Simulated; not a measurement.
# H_O in In2O3 (R-3c), charge −1

How does the lattice of In2O3 (R-3c) respond to H_O at charge −1, and which states lie at the filling edge? The model is a cell of 80 host atoms with 1 O taken out and 1 H put in.

Program: an electronic-structure code. Level of theory: plane-wave PAW DFT, r2SCAN; relaxation and single points of a defect supercell at fixed charge in a uniform background. Results are calculated unless marked as measured.

## 1. Set-up

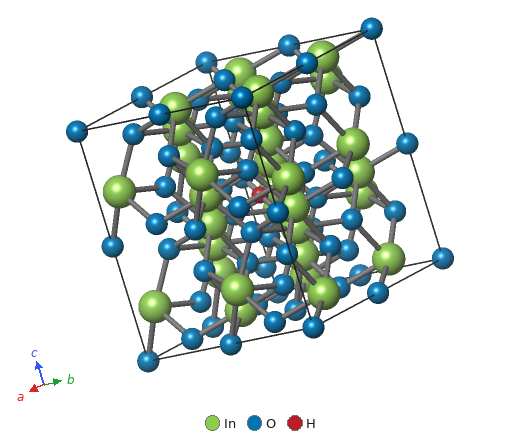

The starting structure, seen slightly off an axis (indium green, oxygen blue, hydrogen red). Bonds to atoms that aren't drawn are left out. Some periodic images of atoms are drawn too.

The cell holds 80 atoms: 32 In, 47 O and 1 H. Cell: a = 11.607 Å, b = 11.607 Å, c = 11.607 Å, α = 56.7°, β = 56.7°, γ = 56.7°. It derives from In2O3 (space group R-3c). Nearest the centre at fractional (0.523, 0.375, 0.727): H55 at 0.00 Å, In74 at 2.13 Å, In53 at 2.13 Å, In12 at 2.26 Å, In11 at 2.26 Å, O6 at 2.83 Å, O37 at 2.83 Å, O38 at 2.95 Å. The cell carries charge −1.

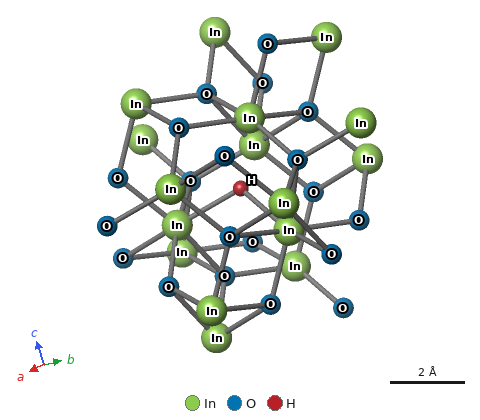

The atoms within 5 Å of the centre.

Known beforehand: the electronic dielectric constant, (5.22, 5.22, 4.98), and the static one, (12.14, 12.14, 15.15), computed on the host (DFPT, PBEsol, on the r2SCAN cell), and a cell off the functional's own equilibrium shifts the ionic part.

The cell's shortest repeat is 11.0 Å.

## 2. Relaxing the atoms, r2SCAN

Each atom starts 0.05 Å or so off its site in a random direction: a symmetric start keeps its symmetry, and would miss off-centre moves and Jahn–Teller distortions. Forces are taken at one point at (¼, ¼, ¼). The cell holds 1 electron more than the neutral one, with a uniform background that keeps it neutral on the whole.

Input file qm1.relax/input.yaml:

```yaml
crystal:
  lattice:
    - [5.50869548, 3.18044685, 9.70899349]
    - [-5.50869548, 3.18044685, 9.70899349]
    - [0.0, -6.36089361, 9.70899352]
  atoms:
    - { symbol: In, position: [0.32146711, 0.32146711, 0.32146711] }
    - { symbol: In, position: [0.42853289, 0.42853289, 0.42853289] }
    - { symbol: In, position: [0.17853289, 0.17853289, 0.17853289] }
    - { symbol: In, position: [0.07146711, 0.07146711, 0.07146711] }
    - { symbol: O, position: [0.02329444, 0.375, 0.22670556] }
    - { symbol: O, position: [0.375, 0.22670556, 0.02329444] }
    - { symbol: O, position: [0.22670556, 0.02329444, 0.375] }
    - { symbol: O, position: [0.47670556, 0.125, 0.27329444] }
    - { symbol: O, position: [0.27329444, 0.47670556, 0.125] }
    - { symbol: O, position: [0.125, 0.27329444, 0.47670556] }
    - { symbol: In, position: [0.32146711, 0.32146711, 0.82146711] }
    - { symbol: In, position: [0.42853289, 0.42853289, 0.92853289] }
    - { symbol: In, position: [0.17853289, 0.17853289, 0.67853289] }
    - { symbol: In, position: [0.07146711, 0.07146711, 0.57146711] }
    - { symbol: O, position: [0.02329444, 0.375, 0.72670556] }
    - { symbol: O, position: [0.375, 0.22670556, 0.52329444] }
    - { symbol: O, position: [0.22670556, 0.02329444, 0.875] }
    - { symbol: O, position: [0.47670556, 0.125, 0.77329444] }
    - { symbol: O, position: [0.27329444, 0.47670556, 0.625] }
    - { symbol: O, position: [0.125, 0.27329444, 0.97670556] }
    - { symbol: In, position: [0.32146711, 0.82146711, 0.32146711] }
    - { symbol: In, position: [0.42853289, 0.92853289, 0.42853289] }
    - { symbol: In, position: [0.17853289, 0.67853289, 0.17853289] }
    - { symbol: In, position: [0.07146711, 0.57146711, 0.07146711] }
    - { symbol: O, position: [0.02329444, 0.875, 0.22670556] }
    - { symbol: O, position: [0.375, 0.72670556, 0.02329444] }
    - { symbol: O, position: [0.22670556, 0.52329444, 0.375] }
    - { symbol: O, position: [0.47670556, 0.625, 0.27329444] }
    - { symbol: O, position: [0.27329444, 0.97670556, 0.125] }
    - { symbol: O, position: [0.125, 0.77329444, 0.47670556] }
    - { symbol: In, position: [0.32146711, 0.82146711, 0.82146711] }
    - { symbol: In, position: [0.42853289, 0.92853289, 0.92853289] }
    - { symbol: In, position: [0.17853289, 0.67853289, 0.67853289] }
    - { symbol: In, position: [0.07146711, 0.57146711, 0.57146711] }
    - { symbol: O, position: [0.02329444, 0.875, 0.72670556] }
    - { symbol: O, position: [0.375, 0.72670556, 0.52329444] }
    - { symbol: O, position: [0.22670556, 0.52329444, 0.875] }
    - { symbol: O, position: [0.47670556, 0.625, 0.77329444] }
    - { symbol: O, position: [0.27329444, 0.97670556, 0.625] }
    - { symbol: O, position: [0.125, 0.77329444, 0.97670556] }
    - { symbol: In, position: [0.82146711, 0.32146711, 0.32146711] }
    - { symbol: In, position: [0.92853289, 0.42853289, 0.42853289] }
    - { symbol: In, position: [0.67853289, 0.17853289, 0.17853289] }
    - { symbol: In, position: [0.57146711, 0.07146711, 0.07146711] }
    - { symbol: O, position: [0.52329444, 0.375, 0.22670556] }
    - { symbol: O, position: [0.875, 0.22670556, 0.02329444] }
    - { symbol: O, position: [0.72670556, 0.02329444, 0.375] }
    - { symbol: O, position: [0.97670556, 0.125, 0.27329444] }
    - { symbol: O, position: [0.77329444, 0.47670556, 0.125] }
    - { symbol: O, position: [0.625, 0.27329444, 0.47670556] }
    - { symbol: In, position: [0.82146711, 0.32146711, 0.82146711] }
    - { symbol: In, position: [0.92853289, 0.42853289, 0.92853289] }
    - { symbol: In, position: [0.67853289, 0.17853289, 0.67853289] }
    - { symbol: In, position: [0.57146711, 0.07146711, 0.57146711] }
    - { symbol: H, position: [0.52329444, 0.375, 0.72670556] }
    - { symbol: O, position: [0.875, 0.22670556, 0.52329444] }
    - { symbol: O, position: [0.72670556, 0.02329444, 0.875] }
    - { symbol: O, position: [0.97670556, 0.125, 0.77329444] }
    - { symbol: O, position: [0.77329444, 0.47670556, 0.625] }
    - { symbol: O, position: [0.625, 0.27329444, 0.97670556] }
    - { symbol: In, position: [0.82146711, 0.82146711, 0.32146711] }
    - { symbol: In, position: [0.92853289, 0.92853289, 0.42853289] }
    - { symbol: In, position: [0.67853289, 0.67853289, 0.17853289] }
    - { symbol: In, position: [0.57146711, 0.57146711, 0.07146711] }
    - { symbol: O, position: [0.52329444, 0.875, 0.22670556] }
    - { symbol: O, position: [0.875, 0.72670556, 0.02329444] }
    - { symbol: O, position: [0.72670556, 0.52329444, 0.375] }
    - { symbol: O, position: [0.97670556, 0.625, 0.27329444] }
    - { symbol: O, position: [0.77329444, 0.97670556, 0.125] }
    - { symbol: O, position: [0.625, 0.77329444, 0.47670556] }
    - { symbol: In, position: [0.82146711, 0.82146711, 0.82146711] }
    - { symbol: In, position: [0.92853289, 0.92853289, 0.92853289] }
    - { symbol: In, position: [0.67853289, 0.67853289, 0.67853289] }
    - { symbol: In, position: [0.57146711, 0.57146711, 0.57146711] }
    - { symbol: O, position: [0.52329444, 0.875, 0.72670556] }
    - { symbol: O, position: [0.875, 0.72670556, 0.52329444] }
    - { symbol: O, position: [0.72670556, 0.52329444, 0.875] }
    - { symbol: O, position: [0.97670556, 0.625, 0.77329444] }
    - { symbol: O, position: [0.77329444, 0.97670556, 0.625] }
    - { symbol: O, position: [0.625, 0.77329444, 0.97670556] }
  host:
    repeats: [2, 2, 2]
    atoms:
      - { symbol: In, position: [0.64293421, 0.64293421, 0.64293421] }
      - { symbol: In, position: [0.85706579, 0.85706579, 0.85706579] }
      # ... 8 more atoms of the perfect host
total_charge: -1
basis:
  ecutwfc: 500
  xc_grid: 2
hamiltonian:
  xc: r2scan
  pseudopotentials: { kind: paw, paw: { folder: soft_1 } }
kpoints:
  mp_grid: { grid: [1, 1, 1], shift: [0.25, 0.25, 0.25] }
scf:
  occupations: { method: fixed }
  max_iter: 100
output:
  forces: true
  charged_corrections:
    epsilon: [5.22, 5.22, 4.98]
    static_epsilon: [12.14, 12.14, 15.15]
    defect_position: [0.523294, 0.375, 0.726706]
relax:
  f_tol: 0.02
  max_steps: 80
  random_displacement: { amplitude: 0.05, seed: 8675 }
checkpoint:
  write: "../qm1.relax.run"
  compress: false
  write_wavefunctions: true
  write_every: 100000
```

Launch:

```console
$ dft run input.yaml --threads 4 --pin off --max-ram 15073MiB --backend cpu --events-out ev --progress --plain --runs-dir out
```

Numbers of over 12 decimals in the logs are rounded to 6 here.

What it wrote:

```text
[... repeated set-up lines and file paths are left out, and long positions are rounded to six places ...]
Engine: dft, aarch64-unknown-linux-gnu
Pseudopotentials: kind: paw
Pseudopotential: In, paw, valence charge 13, recommended cutoff 500 eV (meta_gga), soft_1/In.paw
Pseudopotential: O, paw, valence charge 6, recommended cutoff 500 eV (meta_gga), soft_1/O.paw
Pseudopotential: H, paw, valence charge 1, recommended cutoff 500 eV (meta_gga), soft_1/H.paw
Functional definition: r2SCAN
  parameter k0 = 0.174
  parameter k1 = 0.065
  parameter a1 = 4.9479
  exchange = r2scan_x(k0 = k0, k1 = k1, a1 = a1)
  correlation = r2scan_c
Crystal: 80 atoms, lattice volume = 1020.616 Å³
Basis set: ecut = 500 eV, 25859 PW (Γ), exchange–correlation on 180×180×180 points (8 copies of the dense FFT grid, shifted against one another)
Bands: 430, of which v1, the nominal top of the filled ones, is band 350 counted from 1 (349 counted from 0)
Symmetry: 1 space group operations
k-points: 1
Non-local potential: In, projectors of the file, l = 0: 2, l = 1: 2, l = 2: 2, l = 3: 1
Non-local potential: O, projectors of the file, l = 0: 2, l = 1: 2, l = 2: 1
Non-local potential: H, projectors of the file, l = 0: 2, l = 1: 1
PAW form: soft (Blöchl's): semilocal exchange-correlation on the pseudo side does not see the compensation charge
PAW frozen core: In, regenerated for the run's functional (the file was generated under x = pbe(κ = 0.804, μ = 0.219515), c = pbe(β = 0.066725))
PAW frozen core: O, regenerated for the run's functional (the file was generated under x = pbe(κ = 0.804, μ = 0.219515), c = pbe(β = 0.066725))
PAW one-centre angular grid: In, 590 points (default); XC on 160 Gauss nodes
PAW one-centre angular grid: O, 302 points (default); XC on 160 Gauss nodes
PAW one-centre angular grid: H, 302 points (default); XC on 160 Gauss nodes
Initial density: superposition of atomic densities (chi_scale 0.1, normalization cell, long waves kept (reshape's long-wave potential 0.32 eV rms))
Initial wavefunctions: pseudopotential atomic-orbital guess
Functional: x = r2scan, c = r2scan; τ floored in thin density (d = 2e-4 eV/Å³)
SCF iter   1: F=—  HF=-206330.409596 eV  |F-HF|=—  |Δ(HF+E_count)|=         —  Δρ=7.01e-2  dr2=3.64e1  dr2_τ=3.47e0  ethr=3.10e-3  ⟨swp⟩=5.0  Hψ=1242  notcnv=0  defer=78
preconditioner: auto → Resta (q_TF=auto, 2.562 Å⁻¹)  ε∞=4.0  [insulator: Δε(μ)=1.046 eV  Ē_g=17.731 eV  n_scr=294 (ndim 8)  ℏωp=30.8 eV  f_vac=0.000  ε∞_Penn≈4.0]
SCF iter   2: F=—  HF=-206327.125527 eV  |F-HF|=—  |Δ(HF+E_count)|=    3.28e0  Δρ=3.68e-2  dr2=9.39e0  dr2_τ=4.14e-1  ethr=3.10e-3  ⟨swp⟩=3.0  Hψ=820  notcnv=0  defer=77
SCF iter   3: F=—  HF=-206326.707316 eV  |F-HF|=—  |Δ(HF+E_count)|=   4.18e-1  Δρ=6.49e-3  dr2=5.15e-1  dr2_τ=4.46e-2  ethr=1.34e-3  ⟨swp⟩=4.0  Hψ=707  notcnv=0  defer=77
SCF iter   4: F=—  HF=-206326.700923 eV  |F-HF|=—  |Δ(HF+E_count)|=   6.39e-3  Δρ=3.41e-3  dr2=8.00e-2  dr2_τ=1.15e-2  ethr=7.36e-5  ⟨swp⟩=2.0  Hψ=706  notcnv=0  defer=78
SCF iter   5: F=—  HF=-206326.700912 eV  |F-HF|=—  |Δ(HF+E_count)|=   1.11e-5  Δρ=9.32e-4  dr2=7.89e-3  dr2_τ=5.39e-4  ethr=1.14e-5  ⟨swp⟩=2.0  Hψ=701  notcnv=0  defer=78
SCF iter   6: F=—  HF=-206326.704554 eV  |F-HF|=—  |Δ(HF+E_count)|=   3.64e-3  Δρ=6.46e-4  dr2=3.57e-3  dr2_τ=3.89e-4  ethr=1.13e-6  ⟨swp⟩=2.0  Hψ=782  notcnv=0  defer=78
SCF iter   7: F=—  HF=-206326.703848 eV  |F-HF|=—  |Δ(HF+E_count)|=   7.05e-4  Δρ=1.01e-4  dr2=1.01e-4  dr2_τ=8.09e-6  ethr=5.10e-7  ⟨swp⟩=2.0  Hψ=704  notcnv=0  defer=78
SCF iter   8: F=—  HF=-206326.703896 eV  |F-HF|=—  |Δ(HF+E_count)|=   4.81e-5  Δρ=4.41e-5  dr2=1.81e-5  dr2_τ=1.48e-6  ethr=1.45e-8  ⟨swp⟩=2.0  Hψ=704  notcnv=0  defer=78
SCF iter   9: F=-206326.703894 eV  HF=-206326.703895 eV  |F-HF|=1.76e-6  |Δ(HF+E_count)|=   9.25e-7  Δρ=1.98e-5  dr2=3.55e-6  dr2_τ=3.59e-7  ethr=1.43e-9  ⟨swp⟩=4.0  Hψ=1269  notcnv=0
SCF 1 converged in 9 iterations: F = -206326.703894 eV  dr2 = 3.55e-6
  greatest PAW one-centre occupation: 0.990 electrons in one spin orbital (limit 2), on the In atom at site 1 (counted from 0), in its partial waves of l = 2
relax step   1: F+E_penalty+E_count = -206326.70389366 eV  Δ(F+E_penalty+E_count) = +0.000e0 eV  max|allowed force component| = 1.584e0 eV/Å  Δτ_max = 0.0000 Å  (9 SCF iters, dr2 threshold 1.00e-5 eV, accepted)
[... the SCF cycles and remarks between the steps are left out from here to the last step ...]
relax step   2: F+E_penalty+E_count = -206328.21724563 eV  Δ(F+E_penalty+E_count) = -1.513e0 eV  max|allowed force component| = 8.718e-1 eV/Å  Δτ_max = 0.1968 Å  (7 SCF iters, dr2 threshold 1.00e-4 eV, accepted)
relax step   3: F+E_penalty+E_count = -206328.46209470 eV  Δ(F+E_penalty+E_count) = -2.448e-1 eV  max|allowed force component| = 3.115e-1 eV/Å  Δτ_max = 0.1666 Å  (6 SCF iters, dr2 threshold 4.75e-5 eV, accepted)
relax step   4: F+E_penalty+E_count = -206328.52446965 eV  Δ(F+E_penalty+E_count) = -6.237e-2 eV  max|allowed force component| = 1.708e-1 eV/Å  Δτ_max = 0.1259 Å  (6 SCF iters, dr2 threshold 1.24e-5 eV, accepted)
relax step   5: F+E_penalty+E_count = -206328.54472802 eV  Δ(F+E_penalty+E_count) = -2.026e-2 eV  max|allowed force component| = 1.762e-2 eV/Å  Δτ_max = 0.0777 Å  (6 SCF iters, dr2 threshold 3.73e-6 eV, accepted)
iter 1 solved again at ethr=2.74e-10 eV; its pass at ethr=3.10e-3 eV (dr2=1.92e-6 eV) is discarded
SCF iter   1: F=—  HF=-206328.544729 eV  |F-HF|=—  |Δ(HF+E_count)|=         —  Δρ=1.54e-5  dr2=1.92e-6  dr2_τ=1.77e-7  ethr=2.74e-10  ⟨swp⟩=1.0  Hψ=1079  notcnv=0  defer=73
SCF iter   2: F=—  HF=-206328.544729 eV  |F-HF|=—  |Δ(HF+E_count)|=   7.79e-8  Δρ=6.29e-6  dr2=3.67e-7  dr2_τ=3.89e-8  ethr=2.74e-10  ⟨swp⟩=2.0  Hψ=698  notcnv=0  defer=73
SCF iter   3: F=—  HF=-206328.544729 eV  |F-HF|=—  |Δ(HF+E_count)|=   1.21e-7  Δρ=3.47e-6  dr2=1.25e-7  dr2_τ=4.59e-9  ethr=1.43e-11  ⟨swp⟩=4.0  Hψ=1135  notcnv=0
SCF iter   4: F=-206328.544729 eV  HF=-206328.544729 eV  |F-HF|=1.37e-9  |Δ(HF+E_count)|=   7.92e-8  Δρ=9.23e-7  dr2=1.02e-8  dr2_τ=6.08e-10  ethr=1.43e-11  ⟨swp⟩=4.0  Hψ=1273  notcnv=0
SCF 6 converged in 4 iterations: F = -206328.544729 eV  dr2 = 1.02e-8
relax step   6: F+E_penalty+E_count = -206328.54472881 eV  Δ(F+E_penalty+E_count) = -7.962e-7 eV  max|allowed force component| = 1.761e-2 eV/Å  Δτ_max = 0.0000 Å  (4 SCF iters, accepted)
NSCF: frozen V_eff on 1 k-points
the band table was solved once a step of the walk had ended and its energy, with any forces and stress, was formed, with the checks that follow a solve (1654 applications of the Hamiltonian). They found nothing against the state; [...]
iter 1 solved again at ethr=1.44e-12 eV; its pass at ethr=3.10e-3 eV (dr2=1.01e-8 eV) is discarded
SCF iter   1: F=—  HF=-206328.544729 eV  |F-HF|=—  |Δ(HF+E_count)|=         —  Δρ=9.23e-7  dr2=1.02e-8  dr2_τ=6.08e-10  ethr=1.44e-12  ⟨swp⟩=2.0  Hψ=1544  notcnv=0
SCF iter   2: F=-206328.544729 eV  HF=-206328.544729 eV  |F-HF|=6.40e-10  |Δ(HF+E_count)|=  7.57e-10  Δρ=4.53e-7  dr2=3.33e-9  dr2_τ=1.59e-10  ethr=1.44e-12  ⟨swp⟩=2.0  Hψ=784  notcnv=0
SCF 7 converged in 2 iterations: F = -206328.544729 eV  dr2 = 3.33e-9
NSCF: frozen V_eff on 1 k-points
the band table was solved once a step of the walk had ended and its energy, with any forces and stress, was formed, with the checks that follow a solve (1182 applications of the Hamiltonian). They found nothing against the state; [...]
SCF converged after 2 iterations
Free energy (F): -206328.544729 eV
Harris-Foulkes:  -206328.544729 eV  (|F-HF|=6.40e-10)
Internal energy: -206328.544729 eV  (E = F + TS)
E sigma→0 (E₀):  -206328.544729 eV
Fermi energy:    10.782424 eV
--- Per-component energies (eV) ---
  E_band       = -246.912342
  E_kinetic    = 15068.715669
  E_local      = -45275.952666  (includes V_loc(G=0)·N_el)
  E_nonlocal   = 13007.856882
  E_hartree    = 17876.111822
  E_xc         = -7521.081195
  E_vxc        = -7786.447244  (∫ρ·V_xc dr)
  E_paw        = -143440.557231  (= ΣΔE_a)
  E_vpaw       = -11515.113252  (= ΣTr[D̂ρ^β])
  E_aug_tail   = 0.009154  (compensation charges beyond the density's cutoff)
  E_vtau       = 501.795290  (kinetic-family band-sum trace: ∫τ·v_τ [+ j·A + Jᵃ·Aᵃ] dr)
  E_ewald      = -56073.043518
  E_core_change = 29.396354  (= ΣΔE_core)
  E_smearing   = -0.000000  (= −TS)
  E_closure    = -0.000000  (closes the sum)
  E_deformation_potential = -17.615503  (in the stress; not in F)
  Σ components = -206328.544729   (vs F -206328.544729, Δ=0.00e0)
--- Forces (eV/Å), atoms counted from 1 ---
  atom   1  In    -0.00070488    -0.00780274    -0.00256328
  atom   2  In    -0.00091564     0.00378921    -0.00979976
  [... 3 atoms left out ...]
  atom   6  O     -0.00464287     0.00475270     0.00002996
  [... 4 atoms left out ...]
  atom  11  In     0.01375794     0.01149626    -0.00570209
  atom  12  In     0.01045763    -0.00461108     0.00848901
  [... 5 atoms left out ...]
  atom  18  O      0.00031850    -0.00363347     0.00398207
  [... 18 atoms left out ...]
  atom  37  O     -0.00259504    -0.00902090     0.01245543
  atom  38  O     -0.00248676    -0.00939567    -0.01139447
  [... 14 atoms left out ...]
  atom  53  In    -0.00633621     0.01507208    -0.00527342
  [... 1 atom left out ...]
  atom  55  H      0.00092534     0.01447701    -0.00265193
  [... 3 atoms left out ...]
  atom  59  O      0.00120917     0.00196026     0.00599354
  [... 14 atoms left out ...]
  atom  74  In    -0.00081506     0.00749279     0.00348044
  [... 6 atoms left out ...]
  max |Σ_I F_I| component: 5.06e-4 eV/Å
--- Charged-cell corrections in eV (Makov–Payne, q = -1.000 e, ε = [12.140, 12.140, 15.150]) ---
  F (periodic)     = -206328.544729  (uncorrected; the corrections below are reported, never added to it)
  E_corr1          = +0.158000  (monopole, q²α_M/2ε̄L, of the cell on which ε is isotropic)
  F Makov-Payne    = -206328.386729  (F + E_corr1; no measured alignment; for a localised charge, not one spread in a band: unchecked)
  no potential alignment in this run, which stands beside a crystal: run the host's input off dft write-host-input, and read the two finished runs by dft place-levels (neither reads a slab, a wire or a sheet, whose cell leaves a vacuum)
--- Band table (eV) ---
  k-point 0: bands = ["-10.0089", "-9.7428", "-9.6748", "-9.6419", [... 422 left out ...] "19.6358", "19.7291", "19.7975", "19.8135"]
--- Relaxed structure (6 steps of the walk, 6 accepted, 0 SCFs on fresh bases) ---
  F+E_penalty+E_count = -206328.54472881 eV   max|allowed force component| = 1.761e-2 eV/Å
  atoms:
    - { symbol: In, position: [0.320281, 0.320343, 0.325692] }
    - { symbol: In, position: [0.429318, 0.428887, 0.427829] }
    [... 3 atoms left out ...]
    - { symbol: O, position: [0.378350, 0.231796, 0.013427] }
    [... 4 atoms left out ...]
    - { symbol: In, position: [0.309020, 0.318734, 0.827393] }
    - { symbol: In, position: [0.422554, 0.431762, 0.940670] }
    [... 5 atoms left out ...]
    - { symbol: O, position: [0.476103, 0.130217, 0.772848] }
    [... 18 atoms left out ...]
    - { symbol: O, position: [0.236561, 0.518546, 0.871433] }
    - { symbol: O, position: [0.477213, 0.620220, 0.773696] }
    [... 14 atoms left out ...]
    - { symbol: In, position: [0.680199, 0.176513, 0.675780] }
    [... 1 atom left out ...]
    - { symbol: H, position: [0.551541, 0.374902, 0.699009] }
    [... 3 atoms left out ...]
    - { symbol: O, position: [0.772935, 0.477040, 0.624501] }
    [... 14 atoms left out ...]
    - { symbol: In, position: [0.574391, 0.573655, 0.569703] }
    [... 6 atoms left out ...]
```

Run time: 3.6 min. Hardware: 4 threads of Arm Neoverse V2, shared host; peak memory 3.7 GiB; 14 min of CPU time.

(Continued in part 2 of 2.)

[Logs are printed without paths, hosts, clocks, repeated set-up lines and the standing remarks that a program may print on its own settings, such as how far it seeks lower states.]

[Hosts, paths, dates, database ids (printed as entryN), source tags and the programs' standing remarks are cut or masked in the printed files.]

[A defect's name tells the site on which it was built; relaxed atoms can leave that site.]

[For some hosts the program warned that the k-mesh of the response run may be too coarse for force constants and the static dielectric constant; such warnings are not shown here.]
